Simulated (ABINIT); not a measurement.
Run report: Sn, positron calculation (part 1 of 2)

System: Sn (Im-3m, 1 atom in the cell).
Method: Kohn-Sham DFT of a periodic cell, LDA, JTH PAW LDA v2.0, no spin polarisation (ABINIT 10.8.3).

The structure derives from a Materials Project entry.

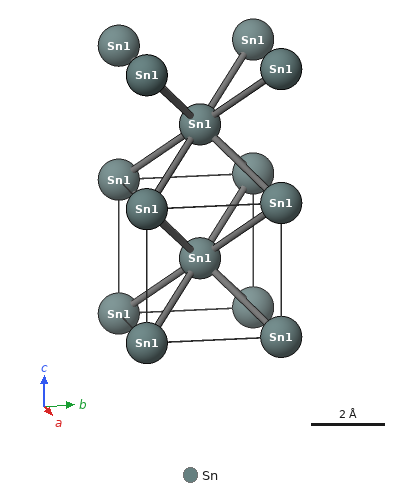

*The structure (ball-and-stick view of the cell 2 times as large as that of the calculation, set on its symmetry axes, repeated 1 × 1 × 2, seen slightly off an axis; atoms are numbered from 1 in the order of the input). An atom can appear more than once, as a periodic image.*

Near neighbours in the periodic cell (some may lie outside the picture): Sn has 8 Sn at 3.28 Å.

Summary:

- outcome: converged
- space group (tolerance 0.01 Å): Im-3m (229)
- electrons treated: 14
- free energy: −1901.1982 eV
- positron lifetime (one of the program's estimates): 201.8 ps
- Fermi energy: 6.455 eV
- gap on the k-point mesh: none (metallic)
- pressure: −3.92 GPa
- largest force (length of the vector): under 0.001 eV/Å
- hardware: 1 thread of Intel Xeon (Granite Rapids), 32 GiB of memory available, shared host
- wall time: 3.5 s
- peak memory: 0.07 GiB

Notes:

Points of doubt noted for this run: cutoff too low for stress; PAW basis incomplete for positron.

The input:
```
# Datasets
ndtset 2

# Pseudopotentials
pp_dirpath "./"
pseudos "Sn.LDA_PW-JTH.xml"

# Structure
acell 3*1.0 Angstrom
rprim
    -1.8946518192     1.8946518192     1.8946518192
     1.8946518192    -1.8946518192     1.8946518192
     1.8946518192     1.8946518192    -1.8946518192
ntypat 1
znucl 50
natom 1
typat 1
xred
            0.0            0.0            0.0

# Plane-wave basis
ecut 435.382180 eV
pawecutdg 32.0

# Exchange and correlation
ixc 7

# SCF cycle
nstep 80

# Output
iomode 3
prteig 0
prtebands 0
prtwf 0

# Dataset 1: electrons
kptopt1 1
ngkpt1 7 7 7
nshiftk1 1
shiftk1 0.0 0.0 0.0
nband1 11
occopt1 3
tsmear1 0.2 eV
tolvrs1 1.0e-10
prtden1 1

# Dataset 2: positron in the electrons' density
positron2 1
ixcpositron2 3
getden2 1
kptopt2 0
nkpt2 1
kpt2 0.0 0.0 0.0
nband2 1
occopt2 2
occ2 1.0
posocc2 1.0
toldfe2 1.0e-7
nline2 10
nnsclo2 2
optforces2 0
optstress2 0
prtden2 0
```

Launch command:
```bash
abinit run.abi > log 2>&1
```

Output:
```
.Version 10.8.3 of ABINIT
 DATASET    1 : space group Im -3 m (#229); Bravais cI (body-center cubic)
================================================================================
 Values of the parameters that define the memory need for DATASET  1.
     intxc =       0    ionmov =       0      iscf =      17    lmnmax =      18
     lnmax =       6     mgfft =      24  mpssoang =       3    mqgrid =    3001
     natom =       1  nloc_mem =       2    nspden =       1   nspinor =       1
    nsppol =       1      nsym =      48    n1xccc =       1    ntypat =       1
    occopt =       3   xclevel =       1
       mpw =         579          nfft =       13824          nkpt =          20
 PAW method is used; the additional fine FFT grid is defined by:
   mgfftf=        32    nfftf =     32768
================================================================================
================================================================================

 DATASET    2 : space group Im -3 m (#229); Bravais cI (body-center cubic)
================================================================================
 Values of the parameters that define the memory need for DATASET  2.
     intxc =       0    ionmov =       0      iscf =      17    lmnmax =      18
     lnmax =       6     mgfft =      24  mpssoang =       3    mqgrid =    3001
     natom =       1  nloc_mem =       2    nspden =       1   nspinor =       1
    nsppol =       1      nsym =      48    n1xccc =       1    ntypat =       1
    occopt =       2   xclevel =       1
       mpw =         278          nfft =       13824          nkpt =           1
 PAW method is used; the additional fine FFT grid is defined by:
   mgfftf=        32    nfftf =     32768
================================================================================
================================================================================

--------------------------------------------------------------------------------
------------- Echo of variables that govern the present computation ------------
--------------------------------------------------------------------------------
 -outvars: echo values of preprocessed input variables --------
            acell      1.8897261259E+00  1.8897261259E+00  1.8897261259E+00 Bohr
              amu      1.18710000E+02
             ecut      1.60000000E+01 Hartree
           getden1          0
           getden2          1
              ixc           7
      ixcpositron1          1
      ixcpositron2          3
           jdtset        1    2
           kptopt1          1
           kptopt2          0
         kptrlatt        7    0    0      0    7    0      0    0    7
          kptrlen1     4.34097161E+01
          kptrlen2     3.00000000E+01
            natom           1
            nband1         11
            nband2          1
           ndtset           2
            ngfft          24      24      24
          ngfftdg          32      32      32
             nkpt1         20
             nkpt2          1
            nline1          4
            nline2         10
           nnsclo1          0
           nnsclo2          2
            nstep          80
             nsym          48
           ntypat           1
           occopt1          3
           occopt2          2
        optforces1          2
        optforces2          0
        optstress1          1
        optstress2          0
        pawecutdg      3.20000000E+01 Hartree
         positron1          0
         positron2          1
           prtden1          1
           prtden2          0
        prtebands           0
           prteig           0
            prtwf           0
            rprim     -1.8946518192E+00  1.8946518192E+00  1.8946518192E+00
                       1.8946518192E+00 -1.8946518192E+00  1.8946518192E+00
                       1.8946518192E+00  1.8946518192E+00 -1.8946518192E+00
           shiftk1     0.00000000E+00  0.00000000E+00  0.00000000E+00
           shiftk2     5.00000000E-01  5.00000000E-01  5.00000000E-01
          spgroup         229
           toldfe1     0.00000000E+00 Hartree
           toldfe2     1.00000000E-07 Hartree
           tolvrs1     1.00000000E-10
           tolvrs2     0.00000000E+00
           tsmear1     7.34986444E-03 Hartree
           tsmear2     1.00000000E-02 Hartree
            typat      1
           useylm           1
            znucl       50.00000

================================================================================

 chkinp: Checking input parameters for consistency, jdtset=   1.

 chkinp: Checking input parameters for consistency, jdtset=   2.

================================================================================
== DATASET  1 ==================================================================

--- !DatasetInfo
iteration_state: {dtset: 1, }
dimensions: {natom: 1, nkpt: 20, mband: 11, nsppol: 1, nspinor: 1, nspden: 1, mpw: 579, }
cutoff_energies: {ecut:  16.0, pawecutdg:  32.0, }
electrons: {nelect:   1.40000000E+01, charge:   0.00000000E+00, occopt:   3.00000000E+00, tsmear:   7.34986444E-03, }
meta: {optdriver: 0, ionmov: 0, optcell: 0, iscf: 17, paral_kgb: 0, }
...

 Exchange-correlation functional for the present dataset will be:
  LDA: Perdew-Wang 92 LSD fit to Ceperley-Alder data - ixc=7
  J.P.Perdew and Y.Wang, PRB 45, 13244 (1992)

 Real(R)+Recip(G) space primitive vectors, cartesian coordinates (Bohr,Bohr^-1):
 R(1)= -3.5803730  3.5803730  3.5803730  G(1)=  0.0000000  0.1396503  0.1396503
 R(2)=  3.5803730 -3.5803730  3.5803730  G(2)=  0.1396503  0.0000000  0.1396503
 R(3)=  3.5803730  3.5803730 -3.5803730  G(3)=  0.1396503  0.1396503  0.0000000
 Unit cell volume ucvol=  1.8358823E+02 bohr^3
 Angles (23,13,12)=  1.09471221E+02  1.09471221E+02  1.09471221E+02 degrees

 Coarse grid specifications (used for wave-functions):

 getcut: wavevector=  0.0000  0.0000  0.0000  ngfft=  24  24  24
         ecut(hartree)=     16.000   => boxcut(ratio)=   2.14930

 Fine grid specifications (used for densities):

 getcut: wavevector=  0.0000  0.0000  0.0000  ngfft=  32  32  32
         ecut(hartree)=     32.000   => boxcut(ratio)=   2.02836

--- Pseudopotential description ------------------------------------------------
- pspini: atom type   1  psp file is ./Sn.LDA_PW-JTH.xml
 Pseudopotential format is: paw10
 basis_size (lnmax)=  6 (lmn_size= 18), orbitals=   0   0   1   1   2   2
 Spheres core radius: rc_sph= 2.51086398
 Shapefunction is BESSEL type: shapef(r,l)=aa(1,l)*jl(q(1,l)*r)+aa(2,l)*jl(q(2,l)*r)
 Radius for shape functions =  1.40702157
 Compensation charge density is not taken into account in XC energy/potential

   3.45380175E+02                                ecore*ucvol(ha*bohr**3)
--------------------------------------------------------------------------------

================================================================================

--- !BeginCycle
iteration_state: {dtset: 1, }
solver: {iscf: 17, nstep: 80, nline: 4, wfoptalg: 10, }
tolerances: {tolvrs: 1.00E-10, }
...

     iter   Etot(hartree)      deltaE(h)  residm     nres2
 ETOT  1  -69.795662079679    -6.980E+01 2.730E-01 2.066E-01
 ETOT  2  -69.867863270671    -7.220E-02 2.160E-02 2.501E-02
 ETOT  3  -69.867757353032     1.059E-04 2.243E-03 2.169E-03
 ETOT  4  -69.867746340896     1.101E-05 1.002E-03 8.957E-05
 ETOT  5  -69.867746131842     2.091E-07 1.701E-03 1.085E-06
 ETOT  6  -69.867746126700     5.142E-09 5.448E-04 2.034E-08
 ETOT  7  -69.867746126671     2.852E-11 7.724E-04 3.314E-09
 ETOT  8  -69.867746126679    -7.773E-12 2.091E-04 2.134E-10
 ETOT  9  -69.867746126678     8.527E-13 2.741E-04 7.996E-12

 At SCF step    9       nres2   =  8.00E-12 < tolvrs=  1.00E-10 =>converged.

 Cartesian components of stress tensor (hartree/bohr^3)
  sigma(1 1)=  1.33235560E-04  sigma(3 2)=  0.00000000E+00
  sigma(2 2)=  1.33235560E-04  sigma(3 1)=  0.00000000E+00
  sigma(3 3)=  1.33235560E-04  sigma(2 1)=  0.00000000E+00

--- !ResultsGS
iteration_state: {dtset: 1, }
comment   : Summary of ground state results
lattice_vectors:
- [ -3.5803730,   3.5803730,   3.5803730, ]
- [  3.5803730,  -3.5803730,   3.5803730, ]
- [  3.5803730,   3.5803730,  -3.5803730, ]
lattice_lengths: [   6.20139,    6.20139,    6.20139, ]
lattice_angles: [109.471, 109.471, 109.471, ] # degrees, (23, 13, 12)
lattice_volume:   1.8358823E+02
convergence: {deltae:  8.527E-13, res2:  7.996E-12, residm:  2.741E-04, diffor: null, }
etotal    :  -6.98677461E+01
entropy   :   0.00000000E+00
fermie    :   2.37215797E-01
cartesian_stress_tensor: # hartree/bohr^3
- [  1.33235560E-04,   0.00000000E+00,   0.00000000E+00, ]
- [  0.00000000E+00,   1.33235560E-04,   0.00000000E+00, ]
- [  0.00000000E+00,   0.00000000E+00,   1.33235560E-04, ]
pressure_GPa:  -3.9199E+00
xred      :
- [  0.0000E+00,   0.0000E+00,   0.0000E+00, Sn]
cartesian_forces: # hartree/bohr
- [ -0.00000000E+00,  -0.00000000E+00,  -0.00000000E+00, ]
force_length_stats: {min:   0.00000000E+00, max:   0.00000000E+00, mean:   0.00000000E+00, }
...

 Integrated electronic density in atomic spheres:
 ------------------------------------------------
 Atom  Sphere_radius  Integrated_density
    1        2.51086         11.86654019

================================================================================

 ----iterations are completed or convergence reached----

 Mean square residual over all n,k,spin=   12.907E-07; max=  27.411E-05
 reduced coordinates (array xred) for    1 atoms
       0.000000000000      0.000000000000      0.000000000000
 rms dE/dt=  0.0000E+00; max dE/dt=  0.0000E+00; dE/dt below (all hartree)
    1       0.000000000000      0.000000000000      0.000000000000

 cartesian coordinates (angstrom) at end:
    1      0.00000000000000     0.00000000000000     0.00000000000000
```
